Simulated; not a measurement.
# C2H5AlBr radical: one molecule under many settings

How do the results and run time of C2H5AlBr radical respond when the settings are drawn wide?

Program: an electronic-structure code, Gaussian basis. Level of theory: the settings change from run to run. These are calculated values, not measurements.

## Step 1: The geometry

The structure was relaxed beforehand with PBE0-D4 in a triple-zeta def2 set.

9 atoms, charge 0, spin multiplicity 2.

Atoms are counted from 1 here; the program's logs count them from 0.

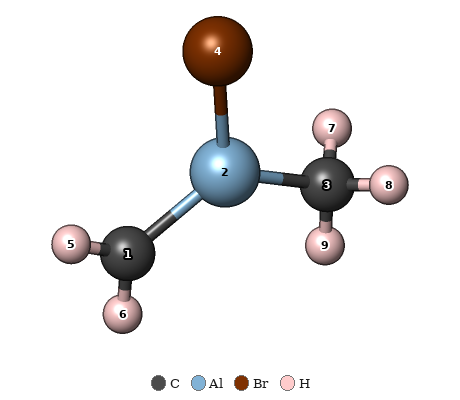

The structure; carbon dark grey, aluminium light blue, bromine brown, hydrogen pink; atoms are numbered from 1 in the order of the file.

## Step 2: rPW86-PBE/x2c-TZVPPall

This run has D4 dispersion.

Input file in.yaml:

```yaml
crystal:
  periodic: [false, false, false]
  atoms:
    - {symbol: C, position_ang: [-0.282128, 1.738716, -0.765795]}
    - {symbol: Al, position_ang: [-0.274670, -0.157194, -0.488066]}
    - {symbol: C, position_ang: [0.507573, -1.074582, 1.031348]}
    - {symbol: Br, position_ang: [-1.279433, -1.406413, -2.096621]}
    - {symbol: H, position_ang: [-0.732707, 2.219467, -1.631674]}
    - {symbol: H, position_ang: [0.162210, 2.455438, -0.076811]}
    - {symbol: H, position_ang: [-0.254035, -1.641705, 1.574748]}
    - {symbol: H, position_ang: [1.260816, -1.796720, 0.703102]}
    - {symbol: H, position_ang: [0.980873, -0.383208, 1.732671]}
basis:
  gaussian: {orbitals: x2c-TZVPPall}
magnetization: {spin_polarized: true, initial_magnetization: 1}
hamiltonian: {xc: {name: rPW86-PBE}, dispersion: d4}
```

Run with:

```bash
$ dft run in.yaml --threads 4 --pin off --events-out ev --progress --plain --max-ram 10444MiB
```

What it wrote:

```text
Functional definition: rPW86-PBE
  name "rPW86-PBE"
  cite "Murray, Lee & Langreth, J. Chem. Theory Comput. 5, 2754 (2009) doi:10.1021/ct900365q"
  cite "Perdew, Burke & Ernzerhof, Phys. Rev. Lett. 77, 3865 (1996) doi:10.1103/PhysRevLett.77.3865"
  parent pbe
  exchange = rpw86_x
  correlation = pbe_c
1300 factors; their error is unknown
mean field evaluation 1: about -79691.6973 eV, gradient 7.7e1 eV
mean field evaluation 2: about -79483.5629 eV, gradient 1.5e2 eV
mean field evaluation 4: about -79712.6213 eV, gradient 4.5e1 eV
mean field evaluation 8: about -79726.1066 eV, gradient 1.2e0 eV
mean field evaluation 16: about -79726.0938 eV, gradient 5.1e-3 eV
mean field -79726.09377538 eV, -2929.8799059579 hartree, gradient 4.0e-5 eV, S^2 0.753130; 0 other end points of the search recorded, 0 dependent functions left out
reference -79726.09389054 eV, -2929.8799101899 hartree; 33, 32 occupied and 189, 190 virtual orbitals, 1300 factors
Total energy: -79726.29090333 eV, -2929.8871502764 hartree
Relativity: scalar
```

Run time: 4.4 s. Hardware: 4 threads of Intel Xeon Platinum 8488C, shared host; peak memory 0.47 GiB.

⟨S²⟩ 0.753.

## Step 3: RPBE/aug-pcseg-2

Options: high accuracy, the search for lower states set to full.

in.yaml, as its differences from that of step 2:

```diff
@@ -13,4 +13,6 @@
 basis:
-  gaussian: {orbitals: x2c-TZVPPall}
+  gaussian: {orbitals: aug-pcseg-2}
 magnetization: {spin_polarized: true, initial_magnetization: 1}
-hamiltonian: {xc: {name: rPW86-PBE}, dispersion: d4}
+hamiltonian: {xc: {name: RPBE}}
+accuracy: high
+scf: {lower_state_search: full}
```

Launched as before.

What it wrote, shortened:

```text
Functional definition: RPBE
  name "RPBE"
  cite "Hammer, Hansen & Nørskov, Phys. Rev. B 59, 7413 (1999) doi:10.1103/PhysRevB.59.7413"
  cite "Perdew, Burke & Ernzerhof, Phys. Rev. Lett. 77, 3865 (1996) doi:10.1103/PhysRevLett.77.3865"
[...]
4743 factors; integrals over basis functions are off by at most 4.4e-9 eV
[...]
mean field -78797.37252916 eV, -2895.7500296694 hartree, gradient 7.6e-8 eV, S^2 0.753468; 3 other end points of the search recorded, 0 dependent functions left out
reference -78797.37253787 eV, -2895.7500299894 hartree; 33, 32 occupied and 283, 284 virtual orbitals, 4743 factors
Total energy: -78797.37253787 eV, -2895.7500299894 hartree
```

It took 36 s on 4 threads of Intel Xeon Platinum 8488C, shared host; peak memory 3.3 GiB.

⟨S²⟩ 0.753.

## Step 4: r2SCAN50/def2-TZVPD

This run has charge +1, multiplicity 1, density fitting with def2-universal-jkfit, D4 dispersion.

in.yaml, as its differences from that of step 3:

```diff
@@ -13,6 +13,4 @@
 basis:
-  gaussian: {orbitals: aug-pcseg-2}
-magnetization: {spin_polarized: true, initial_magnetization: 1}
-hamiltonian: {xc: {name: RPBE}}
-accuracy: high
-scf: {lower_state_search: full}
+  gaussian: {orbitals: def2-TZVPD, fitting: {mean_field: def2-universal-jkfit}}
+total_charge: 1
+hamiltonian: {xc: {name: r2SCAN50}, dispersion: d4}
```

The command is unchanged.

What it wrote, shortened:

```text
Functional definition: r2SCAN50
  name "r2SCAN50"
  cite "Bursch, Neugebauer, Ehlert & Grimme, J. Chem. Phys. 156, 134105 (2022) doi:10.1063/5.0086040"
  cite "Furness, Kaplan, Ning, Perdew & Sun, J. Phys. Chem. Lett. 11, 8208 (2020) doi:10.1021/acs.jpclett.0c02405"
  cite "Furness, Kaplan, Ning, Perdew & Sun, J. Phys. Chem. Lett. 11, 9248 (2020) doi:10.1021/acs.jpclett.0c03077"
  parent r2scan
[...]
634 factors; integrals over basis functions are off by at most 3.5e-1 eV
[...]
mean field -78787.84592498 eV, -2895.3999334231 hartree, gradient 3.5e-5 eV, S^2 0.000000; 0 other end points of the search recorded, 0 dependent functions left out
reference -78787.84593378 eV, -2895.3999337463 hartree; 32, 32 occupied and 187, 187 virtual orbitals, 634 factors
Total energy: -78787.89748400 eV, -2895.4018281821 hartree
```

It took 2.8 s on 4 threads of Intel Xeon Platinum 8488C, shared host; peak memory 0.42 GiB.

## Step 5: RPBE/STO-3G

This run has a point charge of 1.00 e beside it, D4 dispersion, relativity set to none.

in.yaml, as its differences from that of step 4:

```diff
@@ -13,4 +13,4 @@
 basis:
-  gaussian: {orbitals: def2-TZVPD, fitting: {mean_field: def2-universal-jkfit}}
-total_charge: 1
-hamiltonian: {xc: {name: r2SCAN50}, dispersion: d4}
+  gaussian: {orbitals: STO-3G, point_charges: [{charge: 1.00, position_ang: [5.278, -0.019, -0.960]}]}
+magnetization: {spin_polarized: true, initial_magnetization: 1}
+hamiltonian: {xc: {name: RPBE}, dispersion: d4, pseudopotentials: {relativity: none}}
```

Same command.

What it wrote:

```text
Functional definition: RPBE
  name "RPBE"
  cite "Hammer, Hansen & Nørskov, Phys. Rev. B 59, 7413 (1999) doi:10.1103/PhysRevB.59.7413"
  cite "Perdew, Burke & Ernzerhof, Phys. Rev. Lett. 77, 3865 (1996) doi:10.1103/PhysRevLett.77.3865"
  parameter kappa = 0.804
  parameter beta = 0.06672455060314922
  exchange = rpbe_x(kappa = kappa, mu = beta*pi^2/3)
  correlation = pbe_c(beta = beta)
471 factors; integrals over basis functions are off by at most 6.0e-5 eV
mean field evaluation 1: about -77921.4798 eV, gradient 1.8e1 eV
mean field evaluation 2: about -77919.5165 eV, gradient 2.4e1 eV
mean field evaluation 4: about -77923.7861 eV, gradient 1.3e0 eV
mean field evaluation 8: about -77923.7271 eV, gradient 2.8e-2 eV
mean field -77923.72708350 eV, -2863.6441517194 hartree, gradient 5.9e-5 eV, S^2 0.753721; 0 other end points of the search recorded, 0 dependent functions left out
reference -77923.72710649 eV, -2863.6441525644 hartree; 33, 32 occupied and 9, 10 virtual orbitals, 471 factors
Total energy: -77924.27143775 eV, -2863.6641563692 hartree
```

It took 0.45 s on 4 threads of Intel Xeon Platinum 8488C, shared host.

⟨S²⟩ 0.754.

## Step 6: MP2/def2-SVP

in.yaml, as its differences from that of step 5:

```diff
@@ -13,4 +13,5 @@
 basis:
-  gaussian: {orbitals: STO-3G, point_charges: [{charge: 1.00, position_ang: [5.278, -0.019, -0.960]}]}
+  gaussian: {orbitals: def2-SVP}
 magnetization: {spin_polarized: true, initial_magnetization: 1}
-hamiltonian: {xc: {name: RPBE}, dispersion: d4, pseudopotentials: {relativity: none}}
+hamiltonian: {xc: {name: HF}}
+correlation: {method: mp2}
```

Launched as before.

What it wrote:

```text
Functional definition: HF
  name "HF"
  cite "Fock, Z. Phys. 61, 126 (1930) doi:10.1007/BF01340294"
  parent pbe
  exchange = exact_x
  correlation = 0
1016 factors; integrals over basis functions are off by at most 1.2e-3 eV
mean field evaluation 1: about -78709.0757 eV, gradient 1.9e1 eV
mean field evaluation 2: about -78709.1045 eV, gradient 1.9e1 eV
mean field evaluation 4: about -78711.1452 eV, gradient 1.8e0 eV
mean field evaluation 8: about -78711.1725 eV, gradient 1.9e-1 eV
mean field -78711.17330837 eV, -2892.5822667333 hartree, gradient 1.6e-6 eV, S^2 0.757921; 0 other end points of the search recorded, 0 dependent functions left out
16 core orbitals not correlated: weight in the atoms' cores, before any rotation towards them, 1.000 or more for the frozen orbitals, at most 0.000 for the correlated occupied ones
reference -78711.17330837 eV, -2892.5822667333 hartree; 17, 16 occupied and 70, 71 virtual orbitals, 1016 factors
second order -14.86843735 eV of doubles, -0.00000000 eV of singles
Total energy: -78726.04174572 eV, -2893.1286717277 hartree
```

Wall time 0.85 s (4 threads of Intel Xeon Platinum 8488C, shared host); peak memory 0.28 GiB.

⟨S²⟩ 0.758.

## Step 7: wPBEh/def2-mTZVP

Set apart from the defaults: charge -1, multiplicity 1, relativity set to none.

in.yaml, as its differences from that of step 6:

```diff
@@ -13,5 +13,5 @@
 basis:
-  gaussian: {orbitals: def2-SVP}
-magnetization: {spin_polarized: true, initial_magnetization: 1}
-hamiltonian: {xc: {name: HF}}
-correlation: {method: mp2}
+  gaussian: {orbitals: def2-mTZVP}
+total_charge: -1
+hamiltonian: {xc: {name: wPBEh}, pseudopotentials: {relativity: none}}
+output: {forces: true}
```

The command is unchanged.

What it wrote, shortened:

```text
Functional definition: wPBEh
  name "wPBEh"
  cite "Heyd, Scuseria & Ernzerhof, J. Chem. Phys. 118, 8207 (2003) doi:10.1063/1.1564060"
  cite "Krukau, Vydrov, Izmaylov & Scuseria, J. Chem. Phys. 125, 224106 (2006) doi:10.1063/1.2404663"
  cite "Heyd & Scuseria, J. Chem. Phys. 120, 7274 (2004) doi:10.1063/1.1668634"
  cite "Ernzerhof & Perdew, J. Chem. Phys. 109, 3313 (1998) doi:10.1063/1.476928"
  cite "Perdew, Burke & Ernzerhof, Phys. Rev. Lett. 77, 3865 (1996) doi:10.1103/PhysRevLett.77.3865"
  parent pbe
[...]
1042 factors; integrals over basis functions are off by at most 1.1e-3 eV
112 factors; integrals over basis functions are off by at most 3.3e-7 eV
[...]
mean field -78787.50754467 eV, -2895.3874981758 hartree, gradient 2.7e-5 eV, S^2 0.000000; 0 other end points of the search recorded, 0 dependent functions left out
[...]
reference -78787.50758835 eV, -2895.3874997812 hartree; 33, 33 occupied and 78, 78 virtual orbitals, 1042 factors
Total energy: -78787.50758835 eV, -2895.3874997812 hartree
Atom 0 at    -0.282128     1.738716    -0.765795 Å, force     0.010117    -1.641494     0.247497 eV/Å
Atom 1 at    -0.274670    -0.157194    -0.488066 Å, force     0.280817     3.253852     0.036187 eV/Å
Atom 2 at     0.507573    -1.074582     1.031348 Å, force     0.072620    -0.657627     0.242123 eV/Å
Atom 3 at    -1.279433    -1.406413    -2.096621 Å, force    -0.481689    -0.919424    -0.724952 eV/Å
Atom 4 at    -0.732707     2.219467    -1.631674 Å, force    -0.056046     0.007369    -0.100200 eV/Å
Atom 5 at     0.162210     2.455438    -0.076811 Å, force     0.070801     0.026940     0.120228 eV/Å
Atom 6 at    -0.254035    -1.641705     1.574748 Å, force     0.025769    -0.071050     0.137073 eV/Å
Atom 7 at     1.260816    -1.796720     0.703102 Å, force     0.100382    -0.078469     0.099064 eV/Å
Atom 8 at     0.980873    -0.383208     1.732671 Å, force    -0.022769     0.079902    -0.057019 eV/Å
Dipole moment:    -0.166084    -1.068144    -0.143743 e Å
```

Wall time 1.6 s (4 threads of Intel Xeon Platinum 8488C, shared host); peak memory 0.27 GiB.

Largest force 3.266 eV/Å.

(Part 1 of 2 ends here.)
